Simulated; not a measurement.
## Band extrema and thermoelectric coefficients of BaTe

How do electrons and holes move in BaTe? Find the band edges, their curvature and the transport coefficients against doping.

Main program and level: unnamed code; DFT LDA, scalar-relativistic, plane waves, norm-conserving pseudopotentials.

### Step 1. The starting structure

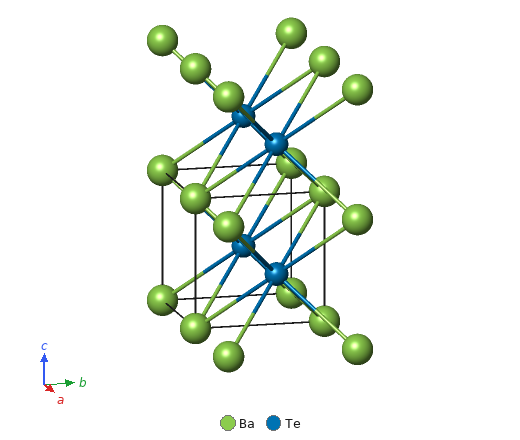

Start, viewed slightly off an axis; barium green, tellurium blue. 2×1×2 cells are drawn. Some periodic images of atoms are drawn too.

### Step 2. A first look on a coarse mesh

A cheap first run: it tells metal from semiconductor and sets the mesh and the occupations of what follows.

Contents of input.yaml:

```yaml
crystal:
  lattice:
    - [4.262466, 0.0, 0.0]
    - [0.0, 4.262466, 0.0]
    - [0.0, 0.0, 4.262466]
  atoms:
    - { symbol: Ba, position: [0.0, 0.0, 0.0] }
    - { symbol: Te, position: [0.5, 0.5, 0.5] }
kpoints:
  mp_grid: { grid: [4, 4, 4] }
hamiltonian:
  xc: lda
  pseudopotentials: { kind: nc }
scf:
  occupations: { method: gaussian, width: 0.1 }
output:
  forces: true
  stress: true
  eigenvalues: true
```

Launch:

```sh
dft run input.yaml --threads 4 --pin off --max-ram 9216MiB --backend cpu --events-out ev --progress --plain --runs-dir out
```

Numbers of over 12 decimals in the logs are rounded to 6 here.

Log:

```text
Engine: dft, aarch64-unknown-linux-gnu
Pseudopotentials: kind: nc
Pseudopotential: Ba, nc, valence charge 10, recommended cutoff 770 eV (normal), Ba.nc.paw (PseudoDojo's, or run here from an input of PseudoDojo's)
Pseudopotential: Te, nc, valence charge 16, recommended cutoff 1120 eV (normal), Te.nc.paw (PseudoDojo's, or run here from an input of PseudoDojo's)
Functional definition: SPW92
  exchange = slater_x
  correlation = pw_c
Crystal: 2 atoms, lattice volume = 77.443 Å³
Basis set: ecut = 1120 eV, 6619 PW (Γ)
Bands: 17, of which v1, the nominal top of the filled ones, is band 13 counted from 1 (12 counted from 0)
Symmetry: 48 space group operations
Space group: Pm-3m (ITA 221), of the structure as read, at distance tolerance 4.3e-5 Å
k-points: 10 of 64
Non-local potential: Ba, projectors of the file, l = 0: 2, l = 1: 2, l = 2: 2, l = 3: 2
Non-local potential: Te, projectors of the file, l = 0: 3, l = 1: 2, l = 2: 2, l = 3: 2
Initial density: superposition of atomic densities (chi_scale 0.1, normalization cell, long waves kept (reshape's long-wave potential 0.00 eV rms))
Initial wavefunctions: pseudopotential atomic-orbital guess
Functional: x = slater, c = lda
SCF iter   1: F=—  HF=-3613.253733 eV  |F-HF|=—  |Δ(HF+E_count)|=         —  Δρ=3.50e-2  dr2=2.14e0  ethr=3.10e-3  ⟨swp⟩=12.5  Hψ=1482  notcnv=0
preconditioner: auto → Resta (q_TF=auto, 2.275 Å⁻¹)  ε∞=3.1  [insulator: Δε(μ)=0.183 eV  Ē_g=10.780 eV  σ=0.100 eV  W_gap=0.71  n_scr=18 (ndim 8)  ℏωp=15.8 eV  f_vac=0.000  D(μ)=0.74/eV (n_scr^D=0)  ε∞_Penn≈3.1]
SCF iter   2: F=—  HF=-3612.587676 eV  |F-HF|=—  |Δ(HF+E_count)|=   6.66e-1  Δρ=1.25e-2  dr2=1.56e-1  ethr=3.10e-3  ⟨swp⟩=4.8  Hψ=470  notcnv=0
SCF iter   3: F=—  HF=-3612.541902 eV  |F-HF|=—  |Δ(HF+E_count)|=   4.58e-2  Δρ=4.52e-3  dr2=1.59e-2  ethr=5.99e-4  ⟨swp⟩=4.7  Hψ=413  notcnv=0
SCF iter   4: F=—  HF=-3612.542455 eV  |F-HF|=—  |Δ(HF+E_count)|=   5.53e-4  Δρ=8.19e-4  dr2=9.86e-4  ethr=6.12e-5  ⟨swp⟩=2.2  Hψ=224  notcnv=0
SCF iter   5: F=—  HF=-3612.542466 eV  |F-HF|=—  |Δ(HF+E_count)|=   1.07e-5  Δρ=1.91e-4  dr2=6.14e-5  ethr=3.79e-6  ⟨swp⟩=2.0  Hψ=202  notcnv=0
SCF iter   6: F=—  HF=-3612.542587 eV  |F-HF|=—  |Δ(HF+E_count)|=   1.21e-4  Δρ=3.25e-5  dr2=8.86e-7  ethr=2.36e-7  ⟨swp⟩=2.0  Hψ=209  notcnv=0
SCF iter   7: F=-3612.542588 eV  HF=-3612.542588 eV  |F-HF|=3.24e-8  |Δ(HF+E_count)|=   5.56e-7  Δρ=9.31e-6  dr2=5.31e-8  ethr=3.85e-10  ⟨swp⟩=14.4  Hψ=1228  notcnv=0
SCF 1 converged in 7 iterations: F = -3612.542588 eV  dr2 = 5.31e-8
SCF converged after 7 iterations
Free energy (F): -3612.542588 eV
Harris-Foulkes:  -3612.542588 eV  (|F-HF|=3.24e-8)
Internal energy: -3612.542588 eV  (E = F + TS)
E sigma→0 (E₀):  -3612.542588 eV
Fermi energy:    8.633653 eV
--- Per-component energies (eV) ---
  E_band       = -304.652662
  E_kinetic    = 1720.283499
  E_local      = -2561.553133  (includes V_loc(G=0)·N_el)
  E_nonlocal   = -676.567662
  E_hartree    = 882.288587
  E_xc         = -837.388112
  E_vxc        = -551.399987  (∫ρ·V_xc dr)
  E_ewald      = -2139.605768
  E_smearing   = -0.000000  (= −TS)
  E_closure    = 0.000000  (closes the sum)
  Σ components = -3612.542588   (vs F -3612.542588, Δ=0.00e0)
--- Forces (eV/Å), atoms counted from 1 ---
  atom   1  Ba    -0.00000000     0.00000000     0.00000000
  atom   2  Te     0.00000000     0.00000000    -0.00000000
  max |Σ_I F_I| component: 3.35e-29 eV/Å
--- Stress (GPa, compression-positive) ---
       -3.235897      -0.000000       0.000000
       -0.000000      -3.235897       0.000000
        0.000000       0.000000      -3.235897
  P = ⅓ Tr σ = -3.2359 GPa (-32.359 kbar)
--- Band table (eV; the first three rows and the last of 10) ---
  k-point 0: bands = [... 9 lower, -2.1402, 7.9077, 7.9077, 7.9077, 9.0073, 9.0073, 10.4245, 12.8441]
  k-point 1: bands = [... 9 lower, -1.7658, 6.0009, 7.6737, 7.6737, 9.3247, 10.5223, 12.2633, 13.0179]
  k-point 2: bands = [... 9 lower, -1.3975, 4.9036, 7.4449, 7.4449, 9.7808, 12.5863, 13.0479, 13.1551]
  k-point 9: bands = [... 9 lower, -1.2369, 5.4198, 5.4198, 5.4198, 12.8871, 12.8871, 12.8871, 14.5436]
```

It took 3.7 s on 4 threads of Arm Neoverse V2, shared host; peak memory 0.53 GiB; 3.2 s of CPU time.

A gap read on the k-mesh alone can miss the band edges.

This step gave:

```yaml
free_energy: -3612.5426 eV
pressure: -3.236 GPa
energy_per_atom: -1806.2713 eV
volume_per_atom: 38.72 Å³/atom
vbm_k: 0, -0.5, -0.5
cbm_k: 0, 0, 0
gap_on_the_ground_state_mesh: 0.7526 eV
direct_gap_on_the_ground_state_mesh: 0.9173 eV
```

The cell starts stretched (-3.2 GPa), and the mesh shows a gap of 0.75 eV.

### Step 3. Relaxation, k-mesh 6×6×6

Band edges move by tens of meV for each per cent of volume, so cell and ions are relaxed before anything is read from the bands.

input.yaml, the sections that differ from step 2:

```yaml
kpoints:
  mp_grid: { grid: [6, 6, 6] }
scf:
  occupations: { method: gaussian, width: 0.02 }
relax:
  adjacent_minimum: "off"
  f_tol: 0.005
  max_steps: 80
  cell: { stress_tol: 0.05 }
# crystal, hamiltonian, output: as in step 2
```

Log:

```text
[...]
Crystal: 2 atoms, lattice volume = 77.443 Å³
Basis set: ecut = 1120 eV, 6619 PW (Γ)
Bands: 17, of which v1, the nominal top of the filled ones, is band 13 counted from 1 (12 counted from 0)
Symmetry: 48 space group operations
[...]
k-points: 20 of 216
[...]
SCF iter   1: F=—  HF=-3613.299080 eV  |F-HF|=—  |Δ(HF+E_count)|=         —  Δρ=3.46e-2  dr2=2.05e0  ethr=3.10e-3  ⟨swp⟩=14.6  Hψ=3414  notcnv=0
[...]
SCF iter   7: F=-3612.578463 eV  HF=-3612.578463 eV  |F-HF|=1.20e-8  |Δ(HF+E_count)|=   2.20e-7  Δρ=4.66e-6  dr2=2.18e-8  ethr=3.85e-10  ⟨swp⟩=12.7  Hψ=2304  notcnv=0
SCF 1 converged in 7 iterations: F = -3612.578463 eV  dr2 = 2.18e-8
relax step   1: F+E_penalty+E_count = -3612.57846317 eV  Δ(F+E_penalty+E_count) = +0.000e0 eV  max|allowed force component| = 1.347e-28 eV/Å  Δτ_max = 0.0000 Å  P = -3.350 GPa  Ω = 77.443 Å³  (7 SCF iters, dr2 threshold 1.00e-7 eV, accepted)
Crystal: 2 atoms, lattice volume = 70.802 Å³
Basis set: ecut = 1120 eV, 6031 PW (Γ)
[...]
iter 1 solved again at ethr=6.67e-5 eV; its pass at ethr=3.10e-3 eV (dr2=1.73e-2 eV) is discarded
[...]
SCF iter   6: F=-3612.665908 eV  HF=-3612.665908 eV  |F-HF|=1.20e-8  |Δ(HF+E_count)|=   2.79e-7  Δρ=7.33e-6  dr2=1.59e-8  ethr=7.69e-10  ⟨swp⟩=10.8  Hψ=2122  notcnv=0
SCF 2 converged in 6 iterations: F = -3612.665908 eV  dr2 = 1.59e-8
relax step   2: F+E_penalty+E_count = -3612.66590762 eV  Δ(F+E_penalty+E_count) = -8.744e-2 eV  max|allowed force component| = 5.039e-29 eV/Å  Δτ_max = 0.0000 Å  P = -0.616 GPa  Ω = 70.802 Å³  energy of the carried Pulay correction = +4.477e-4 eV  (6 SCF iters, dr2 threshold 2.00e-7 eV, accepted)
Crystal: 2 atoms, lattice volume = 69.462 Å³
Basis set: ecut = 1120 eV, 5887 PW (Γ)
[...]
SCF iter   4: F=-3612.668106 eV  HF=-3612.668106 eV  |F-HF|=1.70e-8  |Δ(HF+E_count)|=   7.32e-7  Δρ=7.87e-6  dr2=3.44e-8  ethr=7.69e-10  ⟨swp⟩=9.7  Hψ=2266  notcnv=0
SCF 3 converged in 4 iterations: F = -3612.668106 eV  dr2 = 3.44e-8
relax step   3: F+E_penalty+E_count = -3612.66810617 eV  Δ(F+E_penalty+E_count) = -2.199e-3 eV  max|allowed force component| = 2.943e-29 eV/Å  Δτ_max = 0.0000 Å  P = +0.126 GPa  Ω = 69.462 Å³  energy of the carried Pulay correction = +5.467e-4 eV  (4 SCF iters, dr2 threshold 2.00e-7 eV, accepted)
[...]
relax step   4: F+E_penalty+E_count = -3612.66817622 eV  Δ(F+E_penalty+E_count) = -7.005e-5 eV  max|allowed force component| = 1.679e-28 eV/Å  Δτ_max = 0.0000 Å  P = +0.002 GPa  Ω = 69.677 Å³  energy of the carried Pulay correction = +5.306e-4 eV  (4 SCF iters, dr2 threshold 4.00e-8 eV, accepted)
[...]
SCF iter   1: F=—  HF=-3612.667874 eV  |F-HF|=—  |Δ(HF+E_count)|=         —  Δρ=1.17e-4  dr2=4.47e-7  ethr=8.64e-7  ⟨swp⟩=4.7  Hψ=4394  notcnv=0
eigensolver tolerance schedule: the retry pair's looser diagonalisation over-reported the residual by 501.03 of it (diagonalisation noise at 0.16 of the residual, at the tolerance the schedule requests for it); recorded, not acted on — ethr = c·dr2/N_el stays at c = 1.0e-1
[...]
SCF iter   2: F=—  HF=-3612.667826 eV  |F-HF|=—  |Δ(HF+E_count)|=   4.78e-5  Δρ=5.95e-5  dr2=1.16e-7  ethr=1.72e-9  ⟨swp⟩=3.3  Hψ=703  notcnv=0
[...]
SCF iter   5: F=-3612.667826 eV  HF=-3612.667826 eV  |F-HF|=2.27e-12  |Δ(HF+E_count)|=  8.19e-12  Δρ=9.38e-8  dr2=1.97e-12  ethr=1.00e-12  ⟨swp⟩=7.0  Hψ=1563  notcnv=0
SCF 5 converged in 5 iterations: F = -3612.667826 eV  dr2 = 1.97e-12
relax step   5: F+E_penalty+E_count = -3612.66782623 eV  Δ(F+E_penalty+E_count) = +3.500e-4 eV  max|allowed force component| = 4.368e-28 eV/Å  Δτ_max = 0.0000 Å  P = -0.006 GPa  Ω = 69.677 Å³  stress off target by 6.14e-3 GPa  SCF on the basis re-selected at this cell (its energy is not comparable with the rows above)  (5 SCF iters)
basis re-selected at this cell: Δ(F+E_penalty+E_count) = +3.500e-4 eV, ΔP = -0.008 GPa vs the last step (what re-selecting the basis moved, of the pressure what is left beyond the Pulay correction that the steps carried, after the strain that the cell walked since its last selection, with what the two solves' SCF thresholds leave and, on support functions, any second-order correction that the steps lacked; it is no measure of the basis error at this ecutwfc). The dense FFT grid was sized anew with the basis: this SCF ran on 45×45×45 points, the steps before it on 48×48×48, so part of this shift can come from that change (see relax.cell in the input reference). [rest of the remark cut]
SCF converged after 5 iterations
Free energy (F): -3612.667826 eV
[...]
Internal energy: -3612.667826 eV  (E = F + TS)
E sigma→0 (E₀):  -3612.667826 eV
Fermi energy:    9.848586 eV
[...]
--- Stress (GPa, compression-positive) ---
       -0.006139       0.000000      -0.000000
        0.000000      -0.006139      -0.000000
       -0.000000      -0.000000      -0.006139
  P = ⅓ Tr σ = -0.0061 GPa (-0.061 kbar)
--- Band table (eV; the first three rows and the last of 20) ---
  k-point 0: bands = [... 9 lower, -1.1498, 9.2543, 9.2543, 9.2543, 10.1137, 10.1137, 12.4133, 14.4679]
  k-point 1: bands = [... 9 lower, -0.8557, 7.9298, 9.0944, 9.0944, 10.2786, 11.0970, 13.4944, 14.5048]
  k-point 2: bands = [... 9 lower, -0.3349, 6.4661, 8.7835, 8.7835, 10.6998, 12.9084, 14.4090, 14.7838]
  k-point 19: bands = [... 9 lower, -0.0250, 6.3199, 6.3199, 6.3199, 14.6198, 14.6198, 14.6198, 16.6087]
--- Relaxed structure (4 steps of the walk, 4 accepted, 1 SCFs on fresh bases) ---
  F+E_penalty+E_count = -3612.66782623 eV   max|allowed force component| = 4.368e-28 eV/Å   (the final SCF, on the basis selected at the relaxed cell)
  cell:  # Å, volume = 69.6766 Å³
    - [4.114929, 0, 0]
    - [0, 4.114929, 0.0]
    - [0, 0.0, 4.114929]
  atoms:
    - { symbol: Ba, position: [0, 0, 0] }
    - { symbol: Te, position: [0.500000, 0.500000, 0.500000] }
```

Wall time 7.4 s (4 threads); peak memory 0.58 GiB; 28 s of CPU time.

Relaxation path:

```csv
step,energy less that of the first step (eV),largest force component (eV/Å),pressure (GPa),volume (Å³)
1,0.0000,0.0000,-3.35,77.44
2,-0.0874,0.0000,-0.62,70.80
3,-0.0896,0.0000,0.13,69.46
4,-0.0897,0.0000,0.00,69.68
5*,-0.0894,0.0000,-0.01,69.68
```

Relaxation steps marked * repeat the geometry before them on a plane-wave basis chosen anew for their cell, so energy and pressure can jump there.

Forces are held to the 48 operations that the run works with; a distortion that breaks them can't arise in this run.

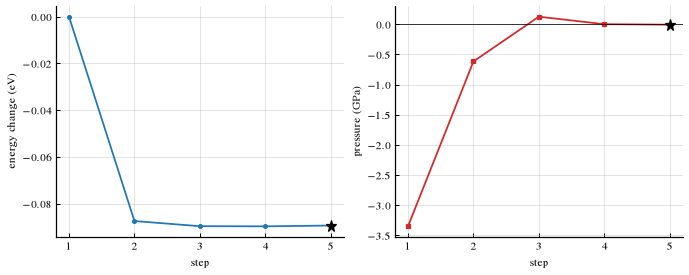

Energy and pressure along the relaxation. Stars mark steps on a basis chosen anew.

```
conventional cell, symmetrised  before  after   change
                         a (Å)   4.262  4.115   -3.5 %
                         b (Å)   4.262  4.115   -3.5 %
                         c (Å)   4.262  4.115   -3.5 %
              volume (Å³/atom)   38.72  34.84  -10.0 %
```

Final coordinates:

```xyz
2
Lattice="4.1149 0.0000 0.0000 0.0000 4.1149 0.0000 0.0000 0.0000 4.1149" Properties=species:S:1:pos:R:3 pbc="T T T"
Ba    0.0000    0.0000    0.0000
Te    2.0575    2.0575    2.0575
```

Numbers from this step:

| Quantity | Value |
| --- | --- |
| free energy | -3612.6678 eV |
| pressure | -0.006139 GPa |
| energy per atom | -1806.3339 eV |
| volume per atom | 34.84 Å³/atom |
| gap on the ground-state mesh | 0.5304 eV |
| direct gap on the ground-state mesh | 0.8594 eV |

The relaxation ends with a pressure of -0.01 GPa.

### Step 4. Relaxing the structure, k-mesh 10×10×10

This relaxation starts from the cell in which the run before ended, with a plane-wave basis chosen for that cell.

input.yaml, the sections that differ from step 3:

```yaml
crystal:
  lattice:
    - [4.1149285142, 0.0, 0.0]
    - [0.0, 4.1149285142, 0.0]
    - [0.0, 0.0, 4.1149285142]
  atoms:
    - { symbol: Ba, position: [0.0, 0.0, 0.0] }
    - { symbol: Te, position: [0.5, 0.5, 0.5] }
kpoints:
  mp_grid: { grid: [10, 10, 10] }
# hamiltonian, scf, output, relax: as in step 3
```

Log:

```text
[...]
Crystal: 2 atoms, lattice volume = 69.677 Å³
Basis set: ecut = 1120 eV, 6031 PW (Γ)
Bands: 17, of which v1, the nominal top of the filled ones, is band 13 counted from 1 (12 counted from 0)
Symmetry: 48 space group operations
[...]
k-points: 56 of 1000
[...]
k-point 55: bands = [... 9 lower, -0.0161, 6.3288, 6.3288, 6.3288, 14.6434, 14.6434, 14.6434, 16.6361]
--- Relaxed structure (2 steps of the walk, 2 accepted, 1 SCFs on fresh bases) ---
[...]
cell:  # Å, volume = 69.5819 Å³
    - [4.113064, 0, 0]
    - [0, 4.113064, 0.0]
    - [0, 0.0, 4.113064]
  atoms:
    - { symbol: Ba, position: [0, 0, 0] }
    - { symbol: Te, position: [0.500000, 0.500000, 0.500000] }
[key lines of the parts left out:]
SCF converged after 4 iterations
Free energy (F): -3612.674487 eV
Fermi energy:    9.862651 eV
P = ⅓ Tr σ = 0.0006 GPa (0.006 kbar)
```

Elapsed: 12 s, on 4 threads; peak memory 0.65 GiB.

Little changed from the start: no atom moved by 0.005 Å and no cell edge by 0.1 %.

Numbers from this step:

```
free energy                         : -3612.6745 eV
pressure                            : 6.24e-4 GPa
energy per atom                     : -1806.3372 eV
volume per atom                     : 34.79 Å³/atom
gap on the ground-state mesh        : 0.5337 eV
direct gap on the ground-state mesh : 0.8617 eV
```

Between step 3 and this run (k-mesh 10×10×10) the value for the gap on the ground-state mesh moves from 0.530 eV to 0.534 eV.

### Step 5. Tight relaxation

The runs that follow take small differences, which need a base closer to rest than an ordinary relaxation gives.

input.yaml, the sections that differ from step 4:

```yaml
crystal:
  lattice:
    - [4.1130641257, 0.0, 0.0]
    - [0.0, 4.1130641257, 0.0]
    - [0.0, 0.0, 4.1130641257]
  atoms:
    - { symbol: Ba, position: [0.0, 0.0, 0.0] }
    - { symbol: Te, position: [0.5, 0.5, 0.5] }
scf:
  occupations: { method: fixed }
relax:
  adjacent_minimum: "off"
  f_tol: 0.001
  max_steps: 60
  cell: { stress_tol: 0.01 }
# kpoints, hamiltonian, output: as in step 4
```

Log:

```text
[...]
Crystal: 2 atoms, lattice volume = 69.582 Å³
Basis set: ecut = 1120 eV, 5887 PW (Γ)
Bands: 17, of which v1, the nominal top of the filled ones, is band 13 counted from 1 (12 counted from 0)
Symmetry: 48 space group operations
[...]
k-points: 56 of 1000
[...]
k-point 55: bands = [... 9 lower, -0.0161, 6.3288, 6.3288, 6.3288, 14.6434, 14.6434, 14.6434, 16.6361]
--- Relaxed structure (1 steps of the walk, 1 accepted, 1 SCFs on fresh bases) ---
[...]
cell:  # Å, volume = 69.5819 Å³
    - [4.1130641257, 0.0, 0.0]
    - [0.0, 4.1130641257, 0.0]
    - [0.0, 0.0, 4.1130641257]
  atoms:
    - { symbol: Ba, position: [0.0, 0.0, 0.0] }
    - { symbol: Te, position: [0.5, 0.5, 0.5] }
[key lines of the parts left out:]
SCF converged after 5 iterations
Free energy (F): -3612.674487 eV
Fermi energy:    9.595649 eV
P = ⅓ Tr σ = 0.0006 GPa (0.006 kbar)
```

Elapsed: 8.7 s, on 4 threads; peak memory 0.64 GiB; 33 s of CPU time.

Little changed from the start: no atom moved by 0.005 Å and no cell edge by 0.1 %.

### Step 6. Bands over the whole zone

A mesh of 12×12×12 points at fixed density shows where the extrema lie and feeds the interpolation.

input.yaml, the sections that differ from step 5:

```yaml
kpoints:
  mp_grid: { grid: [10, 10, 10] }
  band_path:
    path:
      - [[0.0, 0.0, 0.0], [0.0, 0.5, 0.0], [0.5, 0.5, 0.0], [0.0, 0.0, 0.0], [0.5, 0.5, 0.5], [0.0, 0.5, 0.0]]
      - [[0.5, 0.5, 0.5], [0.5, 0.5, 0.0]]
    npoints: 8
scf:
  occupations: { method: gaussian, width: 0.01 }
  n_extra_bands: 8
output:
  eigenvalues: true
  boltztrap: { nscf_kmesh: [12, 12, 12] }
checkpoint:
  read: start.run
  write: ck
  compress: false
  write_wavefunctions: false
  write_every: 100000
# crystal, hamiltonian: as in step 5
# relax: removed
```

Log:

```text
[...]
Crystal: 2 atoms, lattice volume = 69.582 Å³
Basis set: ecut = 1120 eV, 5887 PW (Γ)
Bands: 21, of which v1, the nominal top of the filled ones, is band 13 counted from 1 (12 counted from 0)
Symmetry: 48 space group operations
[...]
k-points: 56 of 1000
[...]
SCF iter   3: F=-3612.674487 eV  HF=-3612.674487 eV  |F-HF|=1.51e-9  |Δ(HF+E_count)|=   1.19e-9  Δρ=9.46e-7  dr2=1.69e-9  ethr=1.89e-11  ⟨swp⟩=1.0  Hψ=2583  notcnv=0
SCF 1 converged in 3 iterations: F = -3612.674487 eV  dr2 = 1.69e-9
NSCF: frozen V_eff on 50 k-points
[...]
SCF converged after 3 iterations
Free energy (F): -3612.674487 eV
[...]
Internal energy: -3612.674487 eV  (E = F + TS)
E sigma→0 (E₀):  -3612.674487 eV
Fermi energy:    9.862545 eV
[...]
--- Band table (eV; the first three rows and the last of 56) ---
  k-point 0: bands = [... 9 lower, -1.1428, 9.2677, 9.2677, 9.2677, 10.1293, 10.1293, 12.4392, 14.4915, ... 4 higher]
  k-point 1: bands = [... 9 lower, -1.0241, 8.6114, 9.2062, 9.2062, 10.1899, 10.5996, 12.9015, 14.4927, ... 4 higher]
  k-point 2: bands = [... 9 lower, -0.7425, 7.6105, 9.0470, 9.0470, 10.3641, 11.4177, 13.8512, 14.5680, ... 4 higher]
  k-point 55: bands = [... 9 lower, -0.0160, 6.3288, 6.3288, 6.3288, 14.6434, 14.6434, 14.6434, 16.6361, ... 4 higher]
```

The job ended after 11 s (4 threads; peak memory 0.64 GiB; 42 s of CPU time).

The electronic bands at the labelled points (eV, zero at the Fermi level of the run; v1 is the highest filled band, c1 the lowest empty one):

```csv
point,v3,v2,v1,c1,c2,c3,c4
Γ,-0.59,-0.59,-0.59,0.27,0.27,2.58,4.63
X,-3.98,-1.22,-1.22,1.15,3.93,5.06,5.08
M,-2.38,-2.38,-0.27,0.60,2.42,2.72,2.72
Γ,-0.59,-0.59,-0.59,0.27,0.27,2.58,4.63
R,-3.53,-3.53,-3.53,4.78,4.78,4.78,6.77
X,-3.98,-1.22,-1.22,1.15,3.93,5.06,5.08
jump to R,-3.53,-3.53,-3.53,4.78,4.78,4.78,6.77
M,-2.38,-2.38,-0.27,0.60,2.42,2.72,2.72
```

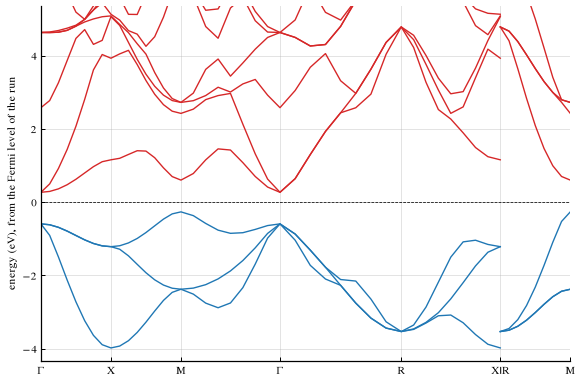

Electronic bands along the path; lines of filled and empty bands in two colours.

On this path the gap is indirect, 0.53 eV, with the valence top at M and the conduction bottom at Γ. The least direct gap is 0.86 eV.

(Part 1 of 2 ends here.)

[Launcher and loader lines and one remark on files are left out of these logs.]

[Logs are printed without paths, hosts, clocks, repeated set-up lines and the standing remarks that a program may print on its own settings, such as how far it seeks lower states.]

[Hosts, paths, dates, database ids (printed as entryN), source tags and the programs' standing remarks are cut or masked in the printed files.]
